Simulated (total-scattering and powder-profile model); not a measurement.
# In₃Co: how vibrations blur the distances

In₃Co, tetragonal, space group P4₂/mnm (No. 136), with a = 6.834 Å and c = 7.092 Å. G(r) was computed for X-rays from the same positions with three strengths of thermal motion, and cut at Q = 20 Å⁻¹.

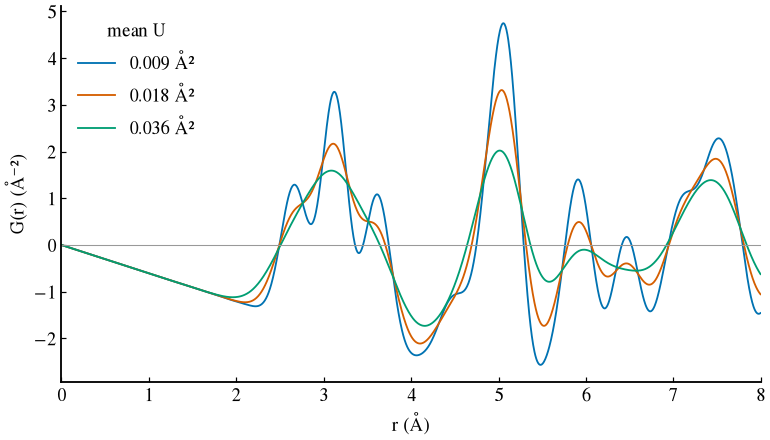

The highest peak shown, at 5.05 Å, sinks from 4.7 to 2.0 Å⁻² as the mean square displacement of the atoms (along one direction) goes from 0.009 to 0.036 Å². A pair's distance spreads by the displacements of both atoms, so its peak has the variance Uᵢ + Uⱼ; the number of pairs, and with it the area, stays. In this model the atoms move independently. Real neighbours move partly together, which keeps the first peaks sharper.
